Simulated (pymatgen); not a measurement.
# BaZn₂As₂: X-ray and neutron lines compared

BaZn₂As₂, tetragonal, space group I4/mmm (No. 139), a = 4.108 Å and c = 13.622 Å (computed by DFT). The two patterns below are simulations from the same structure, for Cu Kα radiation (1.5418 Å) and neutrons of 1 Å (without magnetic scattering). The axis d doesn’t depend on the wavelength, so lines of the same planes stand at the same place.

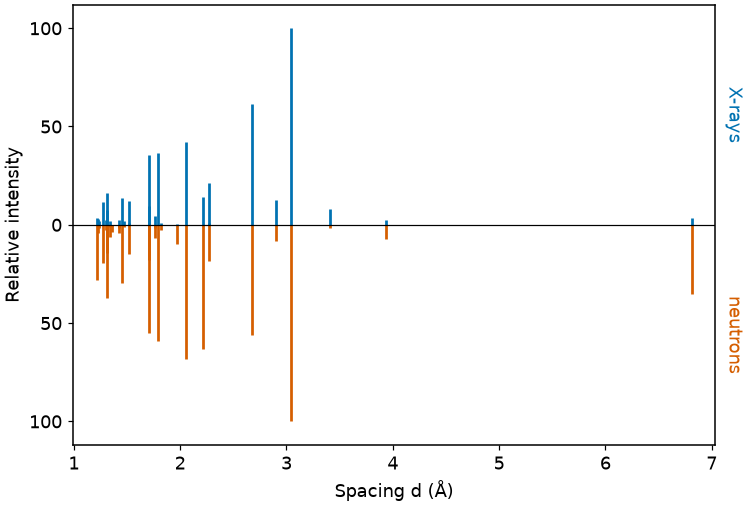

(103), at d = 3.046 Å, is the strongest line with both in the range shown. (114) goes from 14 % with X-rays to 63 % with neutrons. X-rays scatter from electrons, so Ba with 56 of them outweighs Zn with 30, and the atoms' scattering falls off towards small d. Neutrons scatter from nuclei, without such a fall-off, and with scattering lengths that have nothing to do with the number of electrons: 5.1 fm for Ba, 6.6 fm for As and 5.7 fm for Zn. The X-ray pattern was computed with the atoms at rest, the neutron pattern with B factors of 1.1 to 1.5 Å². Both patterns are scaled to their strongest line in the range shown; lines under about 0.5 % are missing.

Measured cost of the runs behind these results (pymatgen, BaZn2As2), all on 1 thread of Arm Neoverse V1, shared host:

| run | wall time |
| --- | --- |
| X-ray powder pattern | 1.5 s |
| neutron powder pattern | 1.5 s |
